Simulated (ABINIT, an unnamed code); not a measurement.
# Quasiparticle gap of SrGaSiH (P3m1) in ABINIT

Wanted: ground state, empty states, screening and self-energy for SrGaSiH (P3m1).

Calculated with ABINIT 10.8.3; LDA and many-body steps on it, plane waves.

## 1. Set-up

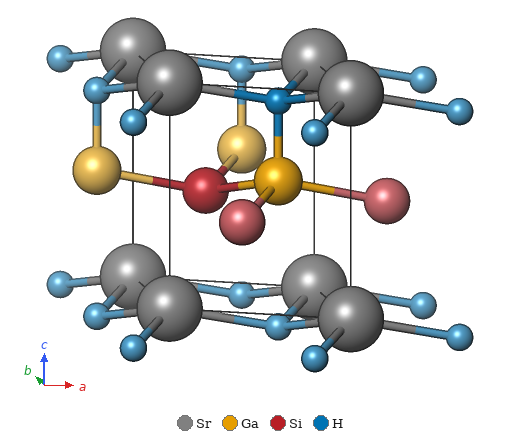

The cell as given, slightly off an axis (strontium grey, gallium orange, silicon red, hydrogen blue). Some periodic images of atoms are drawn too.

The cell and positions come from the Crystallography Open Database and are kept as given unless a step says otherwise.

## 2. Ground state

This step: ABINIT 10.8.3; DFT, LDA, plane waves, norm-conserving pseudopotentials.

The ground-state density comes first.

run.abi

```
acell 3*1.0 Angstrom
rprim 
  4.188100000006 -0.000000000001 0.000000000000
  -2.094050000002 3.627000993595 0.000000000000
  0.000000000000 0.000000000000 5.002500000000
ntypat 4
znucl 38 31 14 1
natom 4
typat 1 2 3 4
xred 
  0.000000000000 0.000000000000 0.000000000000
  0.666666666667 0.333333333333 0.549400000000
  0.333333333333 0.666666666667 0.444400000000
  0.666666666667 0.333333333333 0.903100000000
pp_dirpath "pseudos"
pseudos "Sr.upf, Ga.upf, Si.upf, H.upf"
ecut 45
ngkpt 6 6 4
nshiftk 1
shiftk 0 0 0
kptopt 1
chksymbreak 0
nband 24
occopt 1
tolvrs 1e-10
nstep 60
prtwf 0
optforces 0
optstress 0
indata_prefix "in"
outdata_prefix "out"
tmpdata_prefix "tmp"
```

The run is started by

```sh
> OMP_NUM_THREADS=1 mpirun -n 4 abinit run.abi > log
```

Numbers of over 12 decimals in the logs are rounded to 6 here.

The program printed:

```text
.Version 10.8.3 of ABINIT. v10.8.2 released Aug 2026.

 Symmetries : space group P3 m 1 (#156); Bravais hP (primitive hexag.)
================================================================================
 Values of the parameters that define the memory need of the present run
     intxc =       0    ionmov =       0      iscf =       7    lmnmax =       6
     lnmax =       6     mgfft =      60  mpssoang =       3    mqgrid =    3001
     natom =       4  nloc_mem =       1    nspden =       1   nspinor =       1
    nsppol =       1      nsym =       6    n1xccc =    2501    ntypat =       4
    occopt =       1   xclevel =       1
-    mband =          24        mffmem =           1         mkmem =           6
       mpw =        7431          nfft =      138240          nkpt =          24
================================================================================
  Rough estimation (10% accuracy) of disk space for files :
================================================================================

--------------------------------------------------------------------------------
------------- Echo of variables that govern the present computation ------------
--------------------------------------------------------------------------------
 -outvars: echo values of preprocessed input variables --------
            acell      1.8897261259E+00  1.8897261259E+00  1.8897261259E+00 Bohr

      chksymbreak           0
             ecut      4.50000000E+01 Hartree
-          fftalg         312

              ixc       -1012
              kpt      0.00000000E+00  0.00000000E+00  0.00000000E+00
                       1.66666667E-01  0.00000000E+00  0.00000000E+00
                       3.33333333E-01  0.00000000E+00  0.00000000E+00
                       5.00000000E-01  0.00000000E+00  0.00000000E+00
                       1.66666667E-01  1.66666667E-01  0.00000000E+00
                       3.33333333E-01  1.66666667E-01  0.00000000E+00
                       3.33333333E-01  3.33333333E-01  0.00000000E+00
                       0.00000000E+00  0.00000000E+00  2.50000000E-01
                       1.66666667E-01  0.00000000E+00  2.50000000E-01
   [... 13 further rows ...]
                       3.33333333E-01  1.66666667E-01  5.00000000E-01
                       3.33333333E-01  3.33333333E-01  5.00000000E-01
         kptrlatt        6    0    0      0    6    0      0    0    4
          kptrlen      3.78134198E+01
P           mkmem           6
            natom           4
            nband          24
            ngfft          48      48      60
             nkpt          24
            nstep          60
             nsym           6
           ntypat           4
              occ      2.000000  2.000000  2.000000  2.000000  2.000000  2.000000
                       2.000000  2.000000  2.000000  2.000000  2.000000  2.000000
                       2.000000  2.000000  2.000000  2.000000  2.000000  2.000000
                       0.000000  0.000000  0.000000  0.000000  0.000000  0.000000
        optforces           0
        optstress           0
            prtwf           0
            rprim      4.1881000000E+00 -1.0000000000E-12  0.0000000000E+00
[...]
spgroup         156

           tolvrs      1.00000000E-10

             xred      0.0000000000E+00  0.0000000000E+00  0.0000000000E+00
[...]
znucl       38.00000   31.00000   14.00000    1.00000

================================================================================

 chkinp: Checking input parameters for consistency.

================================================================================
== DATASET  1 ==================================================================
-   mpi_nproc: 4, omp_nthreads: 1 (-1 if OMP is not activated)

--- !DatasetInfo
iteration_state: {dtset: 1, }
dimensions: {natom: 4, nkpt: 24, mband: 24, nsppol: 1, nspinor: 1, nspden: 1, mpw: 7431, }
cutoff_energies: {ecut:  45.0, pawecutdg:  -1.0, }
electrons: {nelect:   3.60000000E+01, charge:   0.00000000E+00, occopt:   1.00000000E+00, tsmear:   1.00000000E-02, }

 Real(R)+Recip(G) space primitive vectors, cartesian coordinates (Bohr,Bohr^-1):
 R(1)=  7.9143620  0.0000000  0.0000000  G(1)=  0.1263526  0.0729497  0.0000000
 R(2)= -3.9571810  6.8540385  0.0000000  G(2)=  0.0000000  0.1458994  0.0000000
 R(3)=  0.0000000  0.0000000  9.4533549  G(3)=  0.0000000  0.0000000  0.1057826
 Unit cell volume ucvol=  5.1280047E+02 bohr^3
 Angles (23,13,12)=  9.00000000E+01  9.00000000E+01  1.20000000E+02 degrees

 getcut: wavevector=  0.0000  0.0000  0.0000  ngfft=  48  48  60
         ecut(hartree)=     45.000   => boxcut(ratio)=   2.00842

--- Pseudopotential description ------------------------------------------------
- Sr Generated using ONCVPSP code by D. R. Hamann
- 38.00000  10.00000  180309                  znucl, zion, pspdat
12 -1012 2 -1 1812                            pspcod,pspxc,lmax,lloc,mmax
     nproj     2     2     2
  pspatm : epsatm=   12.22067766
         --- l  ekb(1:nproj) -->
[...]
pspatm: atomic psp has been read  and splines computed

- Ga Generated using ONCVPSP code by D. R. Hamann
- 31.00000  21.00000  180309                  znucl, zion, pspdat
12 -1012 2 -1 1858                            pspcod,pspxc,lmax,lloc,mmax
     nproj     2     2     2
  pspatm : epsatm=   21.89818218
         --- l  ekb(1:nproj) -->
[...]
pspatm: atomic psp has been read  and splines computed

- Si Generated using ONCVPSP code by D. R. Hamann
- 14.00000   4.00000  180309                  znucl, zion, pspdat
12 -1012 2 -1 1510                            pspcod,pspxc,lmax,lloc,mmax
     nproj     2     2     2
  pspatm : epsatm=    6.67003958
         --- l  ekb(1:nproj) -->
[...]
pspatm: atomic psp has been read  and splines computed

- H Generated using ONCVPSP code by D. R. Hamann
-  1.00000   1.00000  180309                  znucl, zion, pspdat
12 -1012 1 -1 1180                            pspcod,pspxc,lmax,lloc,mmax
     nproj     2     1     0
  pspatm : epsatm=    0.35439867
         --- l  ekb(1:nproj) -->
[...]
1   -0.275071
 pspatm: atomic psp has been read  and splines computed

   1.48115873E+03                                ecore*ucvol(ha*bohr**3)
--------------------------------------------------------------------------------

_setup2: Arith. and geom. avg. npw (full set) are    7396.674    7396.663

================================================================================

--- !BeginCycle
iteration_state: {dtset: 1, }
solver: {iscf: 7, nstep: 60, nline: 4, wfoptalg: 0, }
tolerances: {tolvrs: 1.00E-10, }

     iter   Etot(hartree)      deltaE(h)  residm     vres2
 ETOT  1  -282.50214930719    -2.825E+02 4.888E-01 9.816E+03
 ETOT  2  -284.54099499367    -2.039E+00 9.558E-02 1.807E+04
 ETOT  3  -286.74321554593    -2.202E+00 3.342E-02 2.973E+03
 ETOT  4  -286.96010366446    -2.169E-01 2.523E-02 1.294E+03
 ETOT  5  -287.08912233814    -1.290E-01 1.905E-02 2.399E+02
 ETOT  6  -287.10712725322    -1.800E-02 8.849E-03 7.918E+01
 ETOT  7  -287.11626428118    -9.137E-03 2.244E-03 3.485E-01
 ETOT  8  -287.11618258447     8.170E-05 1.373E-03 9.953E-01
 ETOT  9  -287.11633094902    -1.484E-04 4.974E-04 9.901E-03
 ETOT 10  -287.11633224396    -1.295E-06 2.869E-04 4.131E-06
 ETOT 11  -287.11633224601    -2.046E-09 2.336E-04 1.442E-06
 ETOT 12  -287.11633224655    -5.390E-10 2.038E-04 7.242E-09
 ETOT 13  -287.11633224654     5.116E-12 1.964E-04 2.425E-10
 ETOT 14  -287.11633224655    -1.205E-11 1.261E-04 2.447E-11

 At SCF step   14       vres2   =  2.45E-11 < tolvrs=  1.00E-10 =>converged.

--- !ResultsGS
iteration_state: {dtset: 1, }
comment   : Summary of ground state results
lattice_vectors:
- [  7.9143620,  -0.0000000,   0.0000000, ]
- [ -3.9571810,   6.8540385,   0.0000000, ]
- [  0.0000000,   0.0000000,   9.4533549, ]
lattice_lengths: [   7.91436,    7.91436,    9.45335, ]
lattice_angles: [ 90.000,  90.000, 120.000, ] # degrees, (23, 13, 12)
lattice_volume:   5.1280047E+02
convergence: {deltae: -1.205E-11, res2:  2.447E-11, residm:  1.261E-04, diffor:  0.000E+00, }
etotal    :  -2.87116332E+02
entropy   :   0.00000000E+00
fermie    :   2.26148966E-01
cartesian_stress_tensor: null
pressure_GPa: null
xred      :
- [  0.0000E+00,   0.0000E+00,   0.0000E+00, Sr]
- [  6.6667E-01,   3.3333E-01,   5.4940E-01, Ga]
- [  3.3333E-01,   6.6667E-01,   4.4440E-01, Si]
- [  6.6667E-01,   3.3333E-01,   9.0310E-01,  H]
cartesian_forces: null
force_length_stats: {min: null, max: null, mean: null, }

 Integrated electronic density in atomic spheres:
 ------------------------------------------------
 Atom  Sphere_radius  Integrated_density
[...]
4        2.00000          1.40760423
================================================================================

 ----iterations are completed or convergence reached----

 Mean square residual over all n,k,spin=   50.672E-08; max=  12.610E-05
 reduced coordinates (array xred) for    4 atoms
       0.000000000000      0.000000000000      0.000000000000
       0.666666666667      0.333333333333      0.549400000000
       0.333333333333      0.666666666667      0.444400000000
       0.666666666667      0.333333333333      0.903100000000
 rms dE/dt=  0.0000E+00; max dE/dt=  0.0000E+00; dE/dt below (all hartree)
    1       0.000000000000      0.000000000000      0.000000000000
    2       0.000000000000      0.000000000000      0.000000000000
    3       0.000000000000      0.000000000000      0.000000000000
    4       0.000000000000      0.000000000000      0.000000000000

 cartesian coordinates (angstrom) at end:
    1      0.000000     0.000000     0.000000
    2      2.094050     1.209000     2.748374
    3      6.7e-13     2.418001     2.223111
    4      2.094050     1.209000     4.517758
 length scales=  1.889726125908  1.889726125908  1.889726125908 bohr
              =  1.000000000000  1.000000000000  1.000000000000 angstroms
 prteigrs : about to open file out_EIG
 Fermi (or HOMO) energy (hartree) =   0.22615   Average Vxc (hartree)=  -0.36649
 Eigenvalues (hartree) for nkpt=  24  k points:
 kpt#   1, nband= 24, wtk=  0.00694, kpt=  0.0000  0.0000  0.0000 (reduced coord)
  -5.03316   -3.23857   -3.23743   -3.23743   -1.06904   -0.41299   -0.40598   -0.40598
  -0.32651   -0.32425   -0.32425   -0.32290   -0.32290   -0.14720    0.05946    0.15852
   0.20001    0.20001    0.25374    0.33972    0.33972    0.37802    0.37804    0.37869
 prteigrs : prtvol=0 or 1, do not print more k-points.

--- !EnergyTerms
iteration_state     : {dtset: 1, }
comment             : Components of total free energy in Hartree
kinetic             :  1.31187814092331E+02
hartree             :  1.29422761954075E+02
xc                  : -3.54717808228817E+01
Ewald energy        : -1.25351146994968E+02
psp_core            :  2.88837239833858E+00
local_psp           : -3.36316800983148E+02
non_local_psp       : -5.34755518902993E+01
total_energy        : -2.87116332246552E+02
total_energy_eV     : -7.81283341429035E+03
band_energy         : -3.66371955896707E+01

== END DATASET(S) ==============================================================
================================================================================

 -outvars: echo values of variables after computation  --------
           etotal     -2.8711633225E+02
            nband          24
             nkpt          24
          spgroup         156
 [... the other variables as echoed above ...]

 Calculation completed.
```

It took 55 s on 4 MPI ranks of Arm Neoverse V1, shared host; peak memory 0.4 GiB; 3.7 min of CPU time.

This step gave:

| Quantity | Value |
| --- | --- |
| total energy | -7812.8334 eV |
| gap | 0.3241 eV |
| k of the valence top | 0, 0, 0.5 |
| k of the conduction bottom | 0.5, 0, 0 |
| least direct gap | 0.8800 eV |

The gap is indirect, with the least direct gap 0.56 eV higher.

[end of part 1 of 3]

[Paths, hosts, dates, memory and timing lines, banners, echoed tables and standing remarks are left out of the program output.]

[Logs are printed without paths, hosts, clocks, repeated set-up lines and the standing remarks that a program may print on its own settings, such as how far it seeks lower states.]

[Runs of the session that timed out or met a known fault of the program may be left out.]

[Hosts, paths, dates, database ids (printed as entryN), source tags and the programs' standing remarks are cut or masked in the printed files.]

[G0W0 gaps are taken among the corrected bands and points alone; a level outside them can change the order at an edge.]

[Where the unnamed code stands beside ABINIT at settings called matched, ABINIT's density can come from a denser mesh and the files from another edition; pairs whose starting gaps differed by over 0.03 eV were left out, so agreement reads better than it is.]
